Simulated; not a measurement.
# Work function of Mo(110): what the settings cost and change

Aim: the work function of Mo(110) across levels of theory at one geometry.

Calculated with an electronic-structure code; plane-wave DFT, PBE, built-in PAW, in the first sound run; inputs show where later runs differ.

Experimental background.

For Mo (clean (110) face, a compiled value), “Anisotropic work function of elemental crystals” (2019, arxiv:1902.07811) quotes earlier work: work function (clean (110) face, a compiled value) 4.95 eV.

## (1) The structure

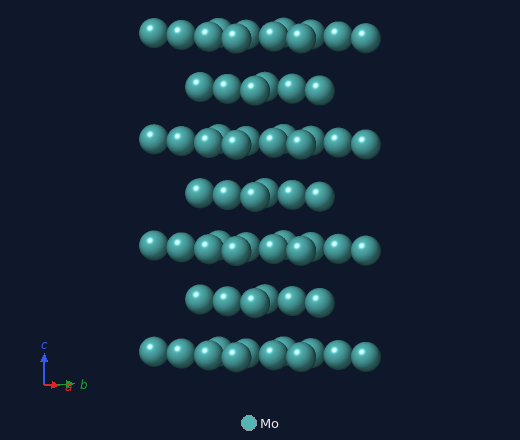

The starting structure, seen from the side, with the c axis up (molybdenum teal). 3×2×1 cells are drawn. Some periodic images of atoms are drawn too.

The cell holds 7 atoms: 7 Mo. Its edges and angles: a = 2.728 Å, b = 2.728 Å, c = 31.364 Å, α = 90.0°, β = 90.0°, γ = 70.5°. Vacuum lies along c.

## (2) Run, setting PBE, built-in PAW (420 eV)

A work function rests on the faint tail of the density, so the SCF threshold is tight. PBE on the default files comes first; the next runs keep the geometry and change functional or files, each at the cutoff that its files recommend; a relaxation and, for heavy metals, spin-orbit coupling close the ladder.

Input file input.yaml:

```yaml
crystal:
  lattice:
    - [2.2273863607, -1.575, 0.0]
    - [2.2273863607, 1.575, 0.0]
    - [0.0, 0.0, 31.3643181644]
  atoms:
    - { symbol: Mo, position: [0.0, 0.0, 0.2869502838] }
    - { symbol: Mo, position: [0.5, 0.5, 0.3579668559] }
    - { symbol: Mo, position: [0.0, 0.0, 0.4289834279] }
    - { symbol: Mo, position: [0.5, 0.5, 0.5] }
    - { symbol: Mo, position: [0.0, 0.0, 0.5710165721] }
    - { symbol: Mo, position: [0.5, 0.5, 0.6420331441] }
    - { symbol: Mo, position: [0.0, 0.0, 0.7130497162] }
kpoints:
  mp_grid: { grid: [16, 16, 1] }
hamiltonian:
  xc: pbe
scf:
  occupations: { method: fermi_dirac, width: 0.1 }
  convergence: { dr2_threshold: 1.0e-09 }
efield:
  axis: 3
  dipole_correction: true
  ramp_position: 0.97
  ramp_width: 0.06
output:
  write_potential: true
  write_density: true
  volumetric_format: npy
  elf: true
```

The run is started by

```console
$ dft run input.yaml --threads 4 --pin off --max-ram 6144MiB --backend cpu --events-out ev --progress --plain --runs-dir out
```

Numbers of over 12 decimals in the logs are rounded to 6 here.

The log of the run:

```text
Engine: dft, aarch64-unknown-linux-gnu
Pseudopotentials: kind: paw
Pseudopotential: Mo, paw, valence charge 14, recommended cutoff 420 eV (normal), Mo.paw
Functional definition: PBE
  parameter kappa = 0.804
  parameter beta = 0.066725
  exchange = pbe_x(kappa = kappa, mu = beta*pi^2/3)
  correlation = pbe_c(beta = beta)
Crystal: 7 atoms, lattice volume = 220.060 Å³
Basis set: ecut = 420 eV, 4371 PW (Γ)
Bands: 59, of which v1, the nominal top of the filled ones, is band 49 counted from 1 (48 counted from 0)
Symmetry: 4 space group operations
k-points: 73 of 256
Non-local potential: Mo, projectors of the file, l = 0: 3, l = 1: 2, l = 2: 2, l = 3: 1
PAW form: soft (Blöchl's): semilocal exchange-correlation on the pseudo side does not see the compensation charge
PAW one-centre angular grid: Mo, 590 points (default); XC on 64 Gauss nodes
Initial density: superposition of atomic densities (neutral atoms: chi_scale 0, normalization atom), corrected by the library's trained network
Initial wavefunctions: pseudopotential atomic-orbital guess
Functional: x = pbe(κ = 0.804, μ = 0.219515), c = pbe(β = 0.066725)
SCF iter   1: F=—  HF=-34689.739151 eV  |F-HF|=—  |Δ(HF+E_count)|=         —  Δρ=3.73e-3  dr2=2.14e-1  ethr=1.77e-3  p=0.000 e·Å  D=3.19e-14 V/Å  ΔV_dip=-0.00 eV  dr2_dipole=1.17e-7  V_vac-E_F(+/−)=4.86/4.86 eV  ⟨swp⟩=8.4  Hψ=43793  notcnv=0  defer=51
efield: sawtooth ramp at fractional position 0.9700 (set: `efield.ramp_position`, or a place that a band, a saddle search or an elastic batch's reference lends), width 0.0600; the density the first Hamiltonian is built on has a dipole p = 0.000 e·Å; the dipole correction subtracts the counter field D = 3.19e-14 V/Å, which shifts the + side's vacuum level by -0.00 eV against the − side's; the planar-averaged density in the ramp window peaks in size at 2.2e-5 e/Å³
automatic band count: the SCF goes on with 69 bands, as 59 were too few: the levels above may hold too much charge
preconditioner: auto → LDOS  [metal: Δε(μ)=0.005 eV  Ē_g=5.256 eV  σ=0.100 eV  W_gap=0.01  n_scr=22 (ndim 8)  ℏωp=16.2 eV  f_vac=0.453  D(μ)=5.38/eV (n_scr^D=20)  β→1.0]
SCF iter   2: F=—  HF=-34689.735497 eV  |F-HF|=—  |Δ(HF+E_count)|=   3.65e-3  Δρ=1.68e-3  dr2=2.37e-2  ethr=2.18e-4  p=0.000 e·Å  D=1.90e-7 V/Å  ΔV_dip=-0.00 eV  dr2_dipole=1.36e-7  V_vac-E_F(+/−)=4.68/4.68 eV  ⟨swp⟩=1.8  Hψ=6694  notcnv=0  defer=68
SCF iter   3: F=—  HF=-34689.733108 eV  |F-HF|=—  |Δ(HF+E_count)|=   2.39e-3  Δρ=4.15e-4  dr2=1.46e-3  ethr=2.42e-5  p=0.000 e·Å  D=6.59e-7 V/Å  ΔV_dip=-0.00 eV  dr2_dipole=1.07e-8  V_vac-E_F(+/−)=4.69/4.69 eV  ⟨swp⟩=2.1  Hψ=6526  notcnv=0  defer=68
SCF iter   4: F=—  HF=-34689.732944 eV  |F-HF|=—  |Δ(HF+E_count)|=   1.64e-4  Δρ=1.20e-4  dr2=7.28e-5  ethr=1.49e-6  p=0.000 e·Å  D=6.79e-7 V/Å  ΔV_dip=-0.00 eV  dr2_dipole=1.64e-9  V_vac-E_F(+/−)=4.67/4.67 eV  ⟨swp⟩=3.0  Hψ=7305  notcnv=0  defer=68
SCF iter   5: F=—  HF=-34689.732945 eV  |F-HF|=—  |Δ(HF+E_count)|=   1.49e-6  Δρ=4.16e-5  dr2=1.19e-5  ethr=7.42e-8  p=0.000 e·Å  D=5.31e-7 V/Å  ΔV_dip=-0.00 eV  dr2_dipole=1.36e-10  V_vac-E_F(+/−)=4.67/4.67 eV  ⟨swp⟩=2.8  Hψ=7620  notcnv=0  defer=68
SCF iter   6: F=—  HF=-34689.732952 eV  |F-HF|=—  |Δ(HF+E_count)|=   6.88e-6  Δρ=1.99e-5  dr2=2.40e-6  ethr=1.22e-8  p=0.000 e·Å  D=2.60e-7 V/Å  ΔV_dip=-0.00 eV  dr2_dipole=5.55e-12  V_vac-E_F(+/−)=4.66/4.66 eV  ⟨swp⟩=2.1  Hψ=6703  notcnv=0  defer=68
SCF iter   7: F=—  HF=-34689.733291 eV  |F-HF|=—  |Δ(HF+E_count)|=   3.39e-4  Δρ=5.00e-6  dr2=2.03e-7  ethr=2.45e-9  p=0.000 e·Å  D=1.18e-7 V/Å  ΔV_dip=-0.00 eV  dr2_dipole=2.42e-11  V_vac-E_F(+/−)=4.66/4.66 eV  ⟨swp⟩=2.1  Hψ=6689  notcnv=0  defer=67
SCF iter   8: F=—  HF=-34689.733291 eV  |F-HF|=—  |Δ(HF+E_count)|=   6.91e-8  Δρ=1.84e-6  dr2=1.31e-8  ethr=2.07e-10  p=0.000 e·Å  D=3.01e-8 V/Å  ΔV_dip=-0.00 eV  dr2_dipole=2.52e-14  V_vac-E_F(+/−)=4.66/4.66 eV  ⟨swp⟩=2.6  Hψ=7847  notcnv=0  defer=67
SCF iter   9: F=—  HF=-34689.733291 eV  |F-HF|=—  |Δ(HF+E_count)|=   5.19e-9  Δρ=5.80e-7  dr2=1.40e-9  ethr=1.34e-11  p=0.000 e·Å  D=6.41e-9 V/Å  ΔV_dip=-0.00 eV  dr2_dipole=2.17e-13  V_vac-E_F(+/−)=4.66/4.66 eV  ⟨swp⟩=2.8  Hψ=8652  notcnv=0  defer=67
SCF iter  10: F=-34689.733291 eV  HF=-34689.733291 eV  |F-HF|=7.28e-11  |Δ(HF+E_count)|=   1.48e-9  Δρ=2.43e-7  dr2=2.27e-10  ethr=1.02e-12  p=0.000 e·Å  D=8.26e-10 V/Å  ΔV_dip=-0.00 eV  dr2_dipole=1.29e-13  V_vac-E_F(+/−)=4.66/4.66 eV  ⟨swp⟩=9.2  Hψ=13747  notcnv=0
SCF 1 converged in 10 iterations: F = -34689.733291 eV  dr2 = 2.27e-10
  greatest PAW one-centre occupation: 0.998 electrons in one spin orbital (limit 2), on the Mo atom at site 0 (counted from 0), in its partial waves of l = 0
WARN: The output density's exchange-correlation potential varies sharply where the density is thin. Do not read a vacuum level from v_tot or v_xc, or from such a field of the output density. On a cell that repeats whose density bears no net charge and no dipole along the vacuum's axis use v_es (v_loc + v_h of the components); under efield.dipole_correction with no amplitude use v_es + v_field, which holds any externa [...]
SCF converged after 10 iterations
Free energy (F): -34689.733291 eV
Harris-Foulkes:  -34689.733291 eV  (|F-HF|=7.28e-11)
Internal energy: -34689.553782 eV  (E = F + TS)
E sigma→0 (E₀):  -34689.643536 eV
Entropy (-TS):   -0.179509 eV (-25.644 meV/atom)
Fermi energy:    8.222897 eV
Dipole field:    D = 0.000000 V/Å  (p = 0.000001 e·Å, saw-weighted, corrected)
Work function:   Φ+ = 4.6599 eV   Φ− = 4.6599 eV
Levels:          The Fermi level and band energies are counted from a zero that moves with the ramp; work functions are not
--- Per-component energies (eV) ---
  E_band       = -1637.873688
  E_kinetic    = 3080.718355
  E_local      = -171274.227863  (includes V_loc(G=0)·N_el)
  E_nonlocal   = 1000.670445
  E_hartree    = 84080.545108
  E_xc         = -1281.014693
  E_vxc        = -1598.402200  (∫ρ·V_xc dr)
  E_paw        = -22408.879536  (= ΣΔE_a)
  E_vpaw       = -1007.721915  (= ΣTr[D̂ρ^β])
  E_aug_tail   = 0.000297  (compensation charges beyond the density's cutoff)
  E_efield     = 0.000000  (sawtooth field / dipole correction)
  E_vefield    = 0.000000  (∫n·V_field dr)
  E_ewald      = 72112.634106
  E_smearing   = -0.179509  (= −TS)
  E_closure    = -0.000000  (closes the sum)
  Σ components = -34689.733291   (vs F -34689.733291, Δ=0.00e0)
--- Band table (eV; the first three rows and the last of 73) ---
  k-point 0: bands = [... 45 lower, 6.8548, 7.0373, 7.1763, 7.5641, 8.0464, 8.4148, 8.8963, 9.3432, ... 16 higher]
  k-point 1: bands = [... 45 lower, 6.9117, 7.0181, 7.1448, 7.7104, 7.8200, 8.5766, 8.5913, 9.0619, ... 16 higher]
  k-point 2: bands = [... 45 lower, 6.6697, 7.2045, 7.2704, 7.5295, 7.8670, 8.2054, 8.2732, 8.9712, ... 16 higher]
  k-point 72: bands = [... 45 lower, 8.6060, 8.6828, 9.0701, 9.1538, 9.3434, 9.5163, 9.7214, 10.4854, ... 16 higher]
```

Run time: 97 s. Hardware: 4 threads of Arm Neoverse N1, shared host; peak memory 1.4 GiB; 5.4 min of CPU time.

Reading the cycles: dr2 is the Hartree energy of the density residual (eV), the measure of convergence; HF is the Harris–Foulkes estimate of the energy, which meets the free energy F at convergence.

Numbers from this step:

```yaml
energy_at_zero_smearing: -34689.6435 eV
work_function_upper_face: 4.660 eV
```

Running mean over 2.227 Å of the planar mean; the ramp of the sawtooth is left out. Electron's electrostatic potential energy less the Fermi level against z:

```
z (Å)  electron's electrostatic potential energy less the Fermi level (eV)
    4                                                                 4.66
    6                                                                 4.52
    8                                                                -6.00
   10                                                                -12.7
   12                                                                -12.9
   14                                                                -12.8
   16                                                                -12.8
   18                                                                -12.8
   20                                                                -12.9
   22                                                                -12.6
   24                                                                 1.08
   26                                                                 4.63
   28                                                                 4.66
```

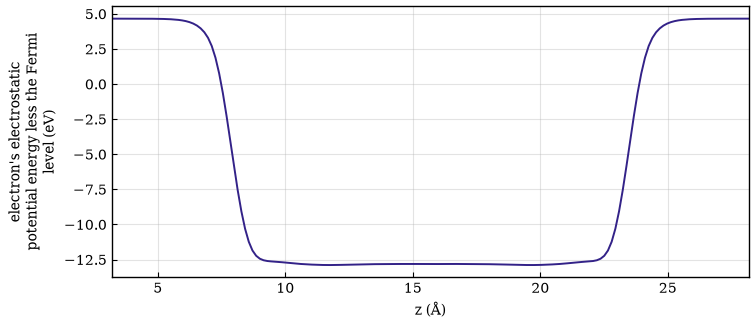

Electron's electrostatic potential energy less the Fermi level, plotted against z.

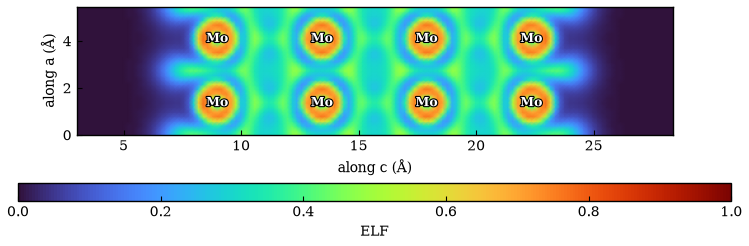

ELF in the ca plane at fractional y = 0.000, with atoms of Mo within 0.2 Å of it. It is the smooth field of the valence electrons, not physical close to the nuclei. The map starts off the cell's origin, so that atoms lie inside it. The far vacuum is left out of the map.

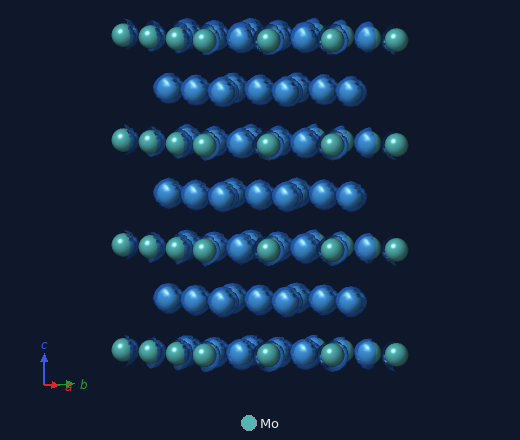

Surface of ELF = 0.69. 3×3×1 cells are drawn.

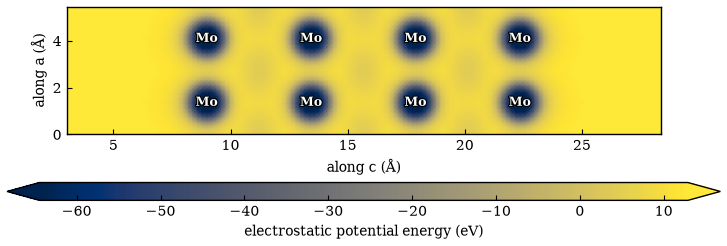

Electrostatic potential energy in the ca plane at fractional y = 0.000, with atoms of Mo within 0.2 Å of it. With pseudopotentials it is smooth inside the atoms' cores, unlike the true potential. The map starts off the cell's origin, so that atoms lie inside it. The far vacuum is left out of the map.

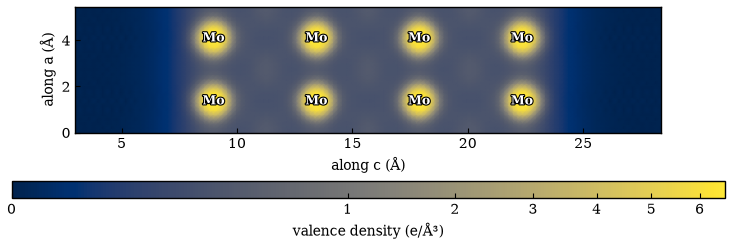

Valence density in the ca plane at fractional y = 0.000, with atoms of Mo within 0.2 Å of it. It is the smooth field of the valence electrons, not physical close to the nuclei. The map starts off the cell's origin, so that atoms lie inside it. The colour scale is stretched toward low values. The far vacuum is left out of the map.

The work function is 4.660 eV.

## (3) Slab

This step: plane-wave DFT, LDA, built-in PAW.

Changes to input.yaml since step 2:

```diff
@@ -16,3 +16,3 @@
 hamiltonian:
-  xc: pbe
+  xc: lda
 scf:
@@ -29,2 +29 @@
   volumetric_format: npy
-  elf: true
```

The log of the run:

```text
[...]
Crystal: 7 atoms, lattice volume = 220.060 Å³
Basis set: ecut = 420 eV, 4371 PW (Γ)
Bands: 59, of which v1, the nominal top of the filled ones, is band 49 counted from 1 (48 counted from 0)
Symmetry: 4 space group operations
k-points: 73 of 256
[...]
k-point 0: bands = [... 45 lower, 6.5587, 6.7412, 6.8783, 7.2723, 7.7587, 8.1276, 8.6224, 9.0246, ... 16 higher]
  k-point 1: bands = [... 45 lower, 6.6190, 6.7183, 6.8496, 7.4179, 7.5309, 8.2882, 8.3140, 8.7888, ... 16 higher]
  k-point 2: bands = [... 45 lower, 6.3764, 6.9202, 6.9770, 7.2314, 7.5853, 7.9116, 7.9961, 8.6777, ... 16 higher]
  k-point 72: bands = [... 45 lower, 8.2999, 8.3803, 8.7894, 8.8421, 9.0398, 9.2176, 9.4071, 10.2117, ... 16 higher]
[key lines of the parts left out:]
SCF converged after 10 iterations
Free energy (F): -33897.019278 eV
Fermi energy:    7.930255 eV
Dipole field:    D = 0.000000 V/Å  (p = 0.000000 e·Å, saw-weighted, corrected)
Work function:   Φ+ = 4.9561 eV   Φ− = 4.9561 eV
```

Elapsed: 97 s, on 4 threads; peak memory 1.4 GiB.

The work function is 4.956 eV, +0.296 eV from the run “PBE, built-in PAW (420 eV)”, at 0.99 times its CPU time.

## (4) Slab

This step: plane-wave DFT, PBEsol, built-in PAW.

Changes to input.yaml since step 3:

```diff
@@ -16,3 +16,3 @@
 hamiltonian:
-  xc: lda
+  xc: pbesol
 scf:
```

The log of the run:

```text
[...]
Crystal: 7 atoms, lattice volume = 220.060 Å³
Basis set: ecut = 420 eV, 4371 PW (Γ)
Bands: 59, of which v1, the nominal top of the filled ones, is band 49 counted from 1 (48 counted from 0)
Symmetry: 4 space group operations
k-points: 73 of 256
[...]
k-point 0: bands = [... 45 lower, 6.7339, 6.9171, 7.0396, 7.4463, 7.9099, 8.3003, 8.7637, 9.2112, ... 16 higher]
  k-point 1: bands = [... 45 lower, 6.7876, 6.8864, 7.0243, 7.5919, 7.6846, 8.4599, 8.4608, 8.9306, ... 16 higher]
  k-point 2: bands = [... 45 lower, 6.5472, 7.0774, 7.1501, 7.4025, 7.7428, 8.0816, 8.1433, 8.8534, ... 16 higher]
  k-point 72: bands = [... 45 lower, 8.4774, 8.5554, 8.9564, 9.0262, 9.2105, 9.3942, 9.5957, 10.3803, ... 16 higher]
[key lines of the parts left out:]
SCF converged after 10 iterations
Free energy (F): -34279.507328 eV
Fermi energy:    8.096732 eV
Dipole field:    D = 0.000000 V/Å  (p = 0.000001 e·Å, saw-weighted, corrected)
Work function:   Φ+ = 4.7715 eV   Φ− = 4.7715 eV
```

The job ended after 100 s (4 threads; peak memory 1.4 GiB; 5.5 min of CPU time).

The work function is 4.771 eV, +0.112 eV from the run “PBE, built-in PAW (420 eV)”, at 1.0 times its CPU time.

## (5) Slab

This step: plane-wave DFT, RPBE, built-in PAW.

Changes to input.yaml since step 4:

```diff
@@ -16,3 +16,3 @@
 hamiltonian:
-  xc: pbesol
+  xc: rpbe
 scf:
```

The log of the run:

```text
[...]
Crystal: 7 atoms, lattice volume = 220.060 Å³
Basis set: ecut = 420 eV, 4371 PW (Γ)
Bands: 59, of which v1, the nominal top of the filled ones, is band 49 counted from 1 (48 counted from 0)
Symmetry: 4 space group operations
k-points: 73 of 256
[...]
k-point 0: bands = [... 45 lower, 6.9674, 7.1496, 7.2999, 7.6745, 8.1668, 8.5233, 9.0105, 9.4614, ... 16 higher]
  k-point 1: bands = [... 45 lower, 7.0236, 7.1401, 7.2573, 7.8220, 7.9396, 8.6866, 8.7057, 9.1733, ... 16 higher]
  k-point 2: bands = [... 45 lower, 6.7814, 7.3141, 7.3826, 7.6493, 7.9756, 8.3249, 8.3844, 9.0851, ... 16 higher]
  k-point 72: bands = [... 45 lower, 8.7227, 8.7991, 9.1766, 9.2719, 9.4572, 9.6310, 9.8407, 10.5896, ... 16 higher]
[key lines of the parts left out:]
SCF converged after 10 iterations
Free energy (F): -34738.928648 eV
Fermi energy:    8.335922 eV
Dipole field:    D = 0.000001 V/Å  (p = 0.000001 e·Å, saw-weighted, corrected)
Work function:   Φ+ = 4.5091 eV   Φ− = 4.5091 eV
```

It took 98 s on 4 threads; peak memory 1.4 GiB; 5.4 min of CPU time.

The work function is 4.509 eV, -0.151 eV from the run “PBE, built-in PAW (420 eV)”, at 0.98 times its CPU time.

## (6) Slab

This step: plane-wave DFT, r2SCAN, built-in PAW.

Changes to input.yaml since step 5:

```diff
@@ -16,3 +16,3 @@
 hamiltonian:
-  xc: rpbe
+  xc: r2scan
 scf:
```

The log of the run:

```text
[...]
Crystal: 7 atoms, lattice volume = 220.060 Å³
Basis set: ecut = 500 eV, 5491 PW (Γ), exchange–correlation on 80×80×960 points (64 copies of the dense FFT grid, shifted against one another)
Bands: 59, of which v1, the nominal top of the filled ones, is band 49 counted from 1 (48 counted from 0)
Symmetry: 4 space group operations
k-points: 73 of 256
[...]
k-point 0: bands = [... 45 lower, 6.7430, 6.9383, 7.0799, 7.4835, 7.9518, 8.3709, 8.8051, 9.4355, ... 16 higher]
  k-point 1: bands = [... 45 lower, 6.7891, 6.9250, 7.0477, 7.6395, 7.7258, 8.5053, 8.5436, 8.9897, ... 16 higher]
  k-point 2: bands = [... 45 lower, 6.5390, 7.0714, 7.1728, 7.4610, 7.7718, 8.1626, 8.1895, 8.9709, ... 16 higher]
  k-point 72: bands = [... 45 lower, 8.6246, 8.6886, 9.0494, 9.2315, 9.4141, 9.5595, 9.8465, 10.5005, ... 16 higher]
[key lines of the parts left out:]
SCF converged after 10 iterations
Free energy (F): -34770.548217 eV
Fermi energy:    8.184048 eV
Dipole field:    D = 0.000000 V/Å  (p = 0.000000 e·Å, saw-weighted, corrected)
Work function:   Φ+ = 4.7008 eV   Φ− = 4.7008 eV
```

It took 3.1 min on 4 threads; peak memory 2 GiB.

The work function is 4.701 eV, +0.041 eV from the run “PBE, built-in PAW (420 eV)”, at 1.9 times its CPU time.

## (7) Run

This step: plane-wave DFT, PBE, JTH PAW.

Changes to input.yaml since step 6:

```diff
@@ -16,3 +16,4 @@
 hamiltonian:
-  xc: r2scan
+  xc: pbe
+  pseudopotentials: { kind: paw, source: jth }
 scf:
```

The log of the run:

```text
[...]
k-point 0: bands = [... 45 lower, 6.7322, 6.9144, 7.0451, 7.4399, 7.9145, 8.2901, 8.7625, 9.2188, ... 16 higher]
  k-point 1: bands = [... 45 lower, 6.7877, 6.8890, 7.0214, 7.5857, 7.6888, 8.4515, 8.4589, 8.9283, ... 16 higher]
  k-point 2: bands = [... 45 lower, 6.5476, 7.0777, 7.1468, 7.4021, 7.7391, 8.0778, 8.1416, 8.8461, ... 16 higher]
  k-point 72: bands = [... 45 lower, 8.4809, 8.5569, 8.9457, 9.0297, 9.2152, 9.3919, 9.5974, 10.3646, ... 16 higher]
[key lines of the parts left out:]
SCF converged after 11 iterations
Free energy (F): -34656.472367 eV
Fermi energy:    8.095981 eV
Dipole field:    D = -0.000000 V/Å  (p = -0.000000 e·Å, saw-weighted, corrected)
Work function:   Φ+ = 4.6594 eV   Φ− = 4.6594 eV
```

Wall time 23 min (4 threads); peak memory 5.3 GiB; 48 min of CPU time.

The work function is 4.659 eV, -0.000 eV from the run “PBE, built-in PAW (420 eV)”, at 8.8 times its CPU time.

## (8) Run

This step: plane-wave DFT, PBE, norm-conserving.

Changes to input.yaml since step 7:

```diff
@@ -17,3 +17,3 @@
   xc: pbe
-  pseudopotentials: { kind: paw, source: jth }
+  pseudopotentials: { kind: nc }
 scf:
```

The log of the run:

```text
[...]
Crystal: 7 atoms, lattice volume = 220.060 Å³
Basis set: ecut = 1088.45545 eV, 17959 PW (Γ)
Bands: 59, of which v1, the nominal top of the filled ones, is band 49 counted from 1 (48 counted from 0)
Symmetry: 4 space group operations
k-points: 73 of 256
[...]
k-point 0: bands = [... 45 lower, 6.9919, 7.1745, 7.3109, 7.7009, 8.1817, 8.5512, 9.0322, 9.4774, ... 16 higher]
  k-point 1: bands = [... 45 lower, 7.0482, 7.1531, 7.2816, 7.8470, 7.9550, 8.7129, 8.7267, 9.1975, ... 16 higher]
  k-point 2: bands = [... 45 lower, 6.8057, 7.3402, 7.4070, 7.6650, 8.0029, 8.3408, 8.4084, 9.1071, ... 16 higher]
  k-point 72: bands = [... 45 lower, 8.7396, 8.8167, 9.2060, 9.2884, 9.4773, 9.6516, 9.8571, 10.6232, ... 16 higher]
[key lines of the parts left out:]
SCF converged after 10 iterations
Free energy (F): -13380.522062 eV
Fermi energy:    8.357603 eV
Dipole field:    D = 0.000000 V/Å  (p = 0.000000 e·Å, saw-weighted, corrected)
Work function:   Φ+ = 4.6597 eV   Φ− = 4.6597 eV
```

It took 6.5 min on 4 threads; peak memory 4.2 GiB.

The work function is 4.660 eV, -0.000 eV from the run “PBE, built-in PAW (420 eV)”, at 4.5 times its CPU time.

(Part 1 of 2 ends here.)

[Logs are printed without paths, hosts, clocks, repeated set-up lines and the standing remarks that a program may print on its own settings, such as how far it seeks lower states.]

[Hosts, paths, dates, database ids (printed as entryN), source tags and the programs' standing remarks are cut or masked in the printed files.]

[Maps of the electrostatic potential energy from the program leave out the sawtooth potential of an applied field or a dipole correction, so their vacuum need not be flat; planar profiles and work functions include it.]
